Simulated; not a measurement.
Consider SrFeO3, space group Pm-3m.

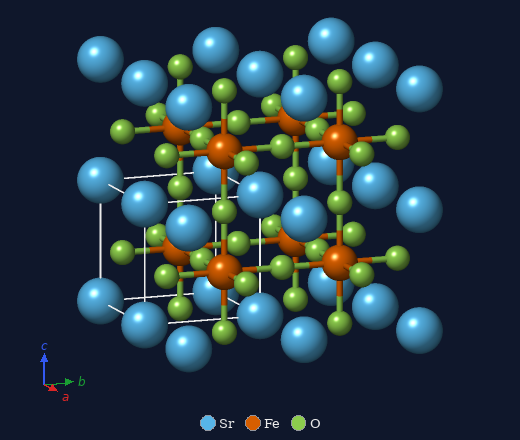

The structure (strontium blue, iron orange, oxygen green). 2×2×2 cells are drawn. Some periodic images of atoms are drawn too.

Symmetry: Pm-3m, No. 221, cubic system. Conventional cell: a = 3.829 Å, b = 3.829 Å, c = 3.829 Å, α = 90.00°, β = 90.00°, γ = 90.00°. Nearest to Sr lie 12 O at 2.71 Å. Nearest to Fe lie 6 O at 1.91 Å. Nearest to O lie 2 Fe at 1.91 Å and 4 Sr at 2.71 Å. Farther neighbours and most contacts between anions are not listed.

```xyz
5
Lattice="3.8288 0.0000 0.0000 0.0000 3.8288 0.0000 0.0000 0.0000 3.8288" Properties=species:S:1:pos:R:3 pbc="T T T"
Sr    0.0000    0.0000    0.0000
Fe    1.9144    1.9144    1.9144
O     0.0000    1.9144    1.9144
O     1.9144    0.0000    1.9144
O     1.9144    1.9144    0.0000
```

Level of theory: PBEsol with U = 4.5 eV on Fe d; plane-wave spin-polarised DFT, collinear, default PAW files, exchange couplings from one run's states. Settings: cutoff 420 eV, 8×8×8 k-mesh, Fermi-Dirac occupations, smearing width 0.02 eV, search for lower states off, 8×8×8 mesh for the sums, bands up to c44, starting moments 0 3.4 0 0 0 μB. The run is spin-polarised. Functional: PBEsol with U = 4.5 eV on Fe d. Couplings at constrained moments. The cell is a computed entry of a database, at its computed volume; whether it is the phase that this substance takes at low temperature was not checked, so the results belong to this structure alone. The program's own search for lower states was off in the run that this rests on.

Adiabatic magnons with no anisotropy gap and no damping.

**Question.** Predict the magnon branches.

Without anisotropy a common turn of all spins costs nothing, so the lowest branch starts at zero at Γ. The highest branch reaches 234 meV on this path, at R. No branch goes negative on this path.

The magnon branches at the labelled points (meV):

```csv
point,branch 1
Γ,0.0
X,51.0
M,127.0
Γ,0.0
R,233.6
X,51.0
R,233.6
```

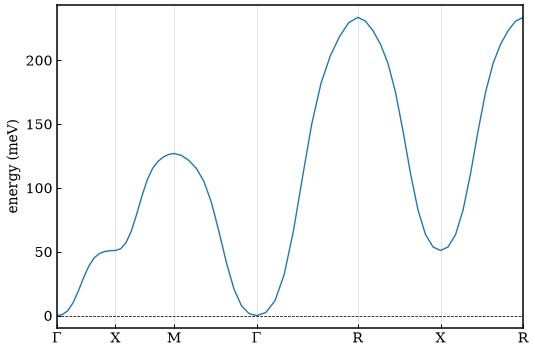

Magnon branches along the path.

The run (SCF, exchange couplings and bands, from a saved state, PBEsol+U, spin-polarised, SrFeO3, 5 atoms, k-mesh 8×8×8, cutoff 420 eV) took 39 s on 4 threads of Arm Neoverse V2, shared host. The earlier runs whose files it reads are not counted.

[Logs and program files are shortened in this print: banners, set-up blocks, solver, clock and traceback lines can be left out without a mark of their own.]

[Logs are printed without paths, hosts, clocks, repeated set-up lines and the standing remarks that a program may print on its own settings, such as how far it seeks lower states.]

[Hosts, paths, dates, database ids (printed as entryN), source tags and the programs' standing remarks are cut or masked in the printed files.]

[Where a cell is said to come from a database of computed structures, the database is the Materials Project.]
